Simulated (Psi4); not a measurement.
# H2S (SMILES S) at BLYP/aug-cc-pVTZ

What is the vertical singlet–triplet gap of H2S at BLYP/aug-cc-pVTZ? 

Program for the calculation: Psi4 1.11.

2 further runs of the same task are left out: 1 that didn't finish, 1 set aside as unsound or not needed.

**The experiment to reproduce.**

NIST CCCBDB quotes, for the gas: dipole moment 0.97 D.

The runs below are set against these values where they give the same quantity.

## (1) The system as given

The species is H2S (3 atoms), meant as a singlet with charge 0. As SMILES, `S`. The coordinates come from a PBE0-D4/def2-TZVP relaxation.

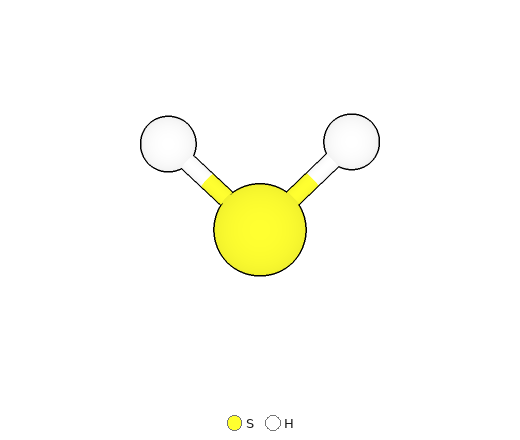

The structure, seen from a chosen angle (sulfur yellow, hydrogen white).

## (2) Energy and gradient at BLYP/aug-cc-pVTZ

The input, job.json:

```json
{
  "schema_name": "qcschema_input",
  "schema_version": 1,
  "molecule": {
    "schema_name": "qcschema_molecule",
    "schema_version": 2,
    "symbols": ["S", "H", "H"],
    "geometry": [0.93635929, -0.53025715, 0.4609042, 0.18500419, 1.88537975, 0.30689152, -1.12136348, -1.3551226, -0.76779572],
    "molecular_charge": 0,
    "molecular_multiplicity": 1,
    "fix_symmetry": "c1",
    "fix_com": true,
    "fix_orientation": true
  },
  "driver": "gradient",
  "model": {
    "method": "blyp",
    "basis": "aug-cc-pVTZ"
  },
  "keywords": {
    "puream": true,
    "e_convergence": 1e-09,
    "d_convergence": 1e-08,
    "scf_type": "pk",
    "dft_radial_points": 99,
    "dft_spherical_points": 590,
    "scf_properties": ["MAYER_INDICES", "LOWDIN_CHARGES", "QUADRUPOLE"]
  }
}
```

Command:

```console
$ psi4 --qcschema job.json -n 1 --memory 1600MB
```

stdout:

```text
[...]
  Running in c1 symmetry.
[...]
  Nuclear repulsion =   12.899079527231988
[...]
  Multiplicity = 1
[...]
  Nalpha       = 9
  Nbeta        = 9
[...]
    Number of basis functions: 96
[...]
   @RKS iter   1:  -399.32264356227432   -9.40765e-02   4.32695e-03 ADIIS/DIIS
[...]
   @RKS iter  10:  -399.40441463510030   -1.19371e-12   2.64286e-10 DIIS
[...]
    Orbital Energies [Eh]
    ---------------------
    Doubly Occupied:
       1A    -88.154681     2A     -7.687248     3A     -5.718544
       4A     -5.715107     5A     -5.707995     6A     -0.675480
       7A     -0.401767     8A     -0.328514     9A     -0.226477
[...]
  @RKS Final Energy:  -399.40441463510030
   => Energetics <=
    Nuclear Repulsion Energy =             12.8990795272319883
    One-Electron Energy =                -576.5964108071382270
    Two-Electron Energy =                 190.6611449981868986
    DFT Exchange-Correlation Energy =     -26.3682283533809070
    Empirical Dispersion Energy =           0.0000000000000000
    VV10 Nonlocal Energy =                  0.0000000000000000
    Total Energy =                       -399.4044146351002951
[...]
 Multipole Moments:
 ------------------------------------------------------------------------------------
     Multipole            Electronic (a.u.)      Nuclear  (a.u.)        Total (a.u.)
 ------------------------------------------------------------------------------------
 L = 1.  Multiply by 2.5417464519 to convert [e a0] to [Debye]
 Dipole X            :        -14.3435834           14.0453894           -0.2981941
 Dipole Y            :          8.1227376           -7.9538572            0.1688803
 Dipole Z            :         -7.0603416            6.9135630           -0.1467786
 Magnitude           :                                                    0.3728059
 L = 2.  Multiply by 1.3450342976 to convert [e a0^2] to [Debye ang]
 Quadrupole XX       :        -26.4492875           15.3199821          -11.1293054
 Quadrupole XY       :          6.5255402           -6.0757912            0.4497491
[...]
  -Total Gradient:
     Atom            X                  Y                   Z
    ------   -----------------  -----------------  -----------------
       1       -0.007169684122     0.004092794911    -0.003525595839
       2        0.001913218874    -0.006228101621     0.000383818097
       3        0.005256522808     0.002135271729     0.003141805818
[...]
```

The result, in JSON:

```text
{
 "driver": "gradient",
 "model": {
  "method": "blyp",
  "basis": "aug-cc-pVTZ"
 },
 "success": true,
 "return_result": [-0.007169684122230041, 0.004092794911145281, -0.003525595839333623, 0.0019132188742611994, -0.006228101620552623, 0.00038381809652105955, 0.0052565228080912185, 0.002135271728918142, 0.0031418058179378122],
 "properties": {
  "calcinfo_nbasis": 96,
  "calcinfo_nmo": 96,
  "calcinfo_nalpha": 9,
  "calcinfo_nbeta": 9,
  "calcinfo_natom": 3,
  "nuclear_repulsion_energy": 12.899079527231988,
  "return_energy": -399.4044146351003,
  "return_gradient": [-0.007169684122230041, 0.004092794911145281, -0.003525595839333623, 0.0019132188742611994, -0.006228101620552623, 0.00038381809652105955, 0.0052565228080912185, 0.002135271728918142, 0.0031418058179378122],
  "scf_one_electron_energy": -576.5964108071382,
  "scf_two_electron_energy": 190.6611449981869,
  "scf_xc_energy": -26.368228353380907,
  "scf_dipole_moment": [-0.29819405964651047, 0.16888031797466319, -0.14677856339735573],
  "scf_total_energy": -399.4044146351003,
  "scf_total_gradient": [-0.007169684122230041, 0.004092794911145281, -0.003525595839333623, 0.0019132188742611994, -0.006228101620552623, 0.00038381809652105955, 0.0052565228080912185, 0.002135271728918142, 0.0031418058179378122],
  "scf_iterations": 10
 }
}
```

It took 15 s on 1 thread of Intel Xeon Platinum 8375C at 2.90GHz (Ice Lake), shared host; peak memory 1 GiB.

## (3) The triplet at the same level

The input, input.in:

```
memory 1600 mb

molecule {
  0 3
  S
  H 1 1.341186
  H 1 1.341266 2 92.29514
  units angstrom
  symmetry c1
}

set {
  reference uks
  puream true
  e_convergence 1e-09
  d_convergence 1e-08
  scf_type pk
  dft_radial_points 99
  dft_spherical_points 590
  maxiter 100
}

e, wfn = gradient("blyp/aug-cc-pVTZ", return_wfn=True)
oeprop(wfn, "MULLIKEN_CHARGES", "LOWDIN_CHARGES", "MAYER_INDICES", title="BLYP")
```

Command:

```console
$ psi4 input.in input.out -n 1
```

input.out, shortened:

```text
[...]
  Running in c1 symmetry.
[...]
  Nuclear repulsion =   12.899079526701611
[...]
  Multiplicity = 3
[...]
  Nalpha       = 10
  Nbeta        = 8
[...]
    Number of basis functions: 96
[...]
   @UKS iter   1:  -399.15448764651626    7.40794e-02   3.26463e-03 ADIIS/DIIS
[...]
   @UKS iter  47:  -399.20233980296547   -4.05294e-11   2.90966e-09 DIIS
[...]
   @S^2 Observed:                2.003256577E+00
[...]
  @UKS Final Energy:  -399.20233980296547
   => Energetics <=
    Nuclear Repulsion Energy =             12.8990795267016107
    One-Electron Energy =                -575.3740461668162425
    Two-Electron Energy =                 189.6333318701180133
    DFT Exchange-Correlation Energy =     -26.3607050329688413
    Empirical Dispersion Energy =           0.0000000000000000
    VV10 Nonlocal Energy =                  0.0000000000000000
    Total Energy =                       -399.2023398029654686
[...]
 Multipole Moments:
 ------------------------------------------------------------------------------------
     Multipole            Electronic (a.u.)      Nuclear  (a.u.)        Total (a.u.)
 ------------------------------------------------------------------------------------
 L = 1.  Multiply by 2.5417464519 to convert [e a0] to [Debye]
 Dipole X            :          1.2176483           -1.1808282            0.0368201
 Dipole Y            :          1.1547861           -1.1343791            0.0204070
 Dipole Z            :         -0.0000000            0.0000000           -0.0000000
 Magnitude           :                                                    0.0420971
[...]
  -Total Gradient:
     Atom            X                  Y                   Z
    ------   -----------------  -----------------  -----------------
       1       -0.083381046320    -0.078866528158    -0.000000000000
       2        0.020170144324     0.061213445915     0.000000000000
       3        0.063210855813     0.017652652930     0.000000000000
[...]
  Mulliken Charges: (a.u.)
   Center  Symbol    Alpha    Beta     Spin     Total
       1     S     8.83876  7.24488  1.59388 -0.08364
       2     H     0.57332  0.37826  0.19506  0.04842
       3     H     0.58792  0.37686  0.21106  0.03521
   Total alpha = 10.00000, Total beta =  8.00000, Total charge =  0.00000
  Lowdin Charges: (a.u.)
   Center  Symbol    Alpha    Beta     Spin     Total
[...]
```

Wall time 50 s (1 thread of Intel Xeon Platinum 8375C at 2.90GHz (Ice Lake), shared host); peak memory 1 GiB.

## (4) Results

Level: BLYP/aug-cc-pVTZ.

| quantity | value |
| --- | --- |
| singlet: total energy | -399.40441 Eh |
| singlet: dipole moment | 0.95 D |
| singlet: HOMO energy | -6.16 eV |
| singlet: LUMO energy | -0.94 eV |
| singlet: HOMO–LUMO gap | 5.23 eV |
| singlet: largest force on an atom | 0.462 eV/Å |
| triplet: total energy | -399.20234 Eh |
| triplet: dipole moment | 0.11 D |
| triplet: HOMO energy (highest over α and β) | -1.46 eV |
| triplet: ⟨S²⟩ | 2.003 |
| triplet: largest force on an atom | 5.902 eV/Å |
| vertical energy of the triplet above the singlet | 5.499 eV |

In words: At this shape the triplet lies 5.50 eV (531 kJ/mol) above the singlet. The largest force (singlet) is 0.46 eV/Å: the shape isn't a stationary point for this species at this level. At BLYP/aug-cc-pVTZ: The measured dipole moment is 0.97 D (NIST CCCBDB); the computed value is 0.02 D (2.3 %) too low.
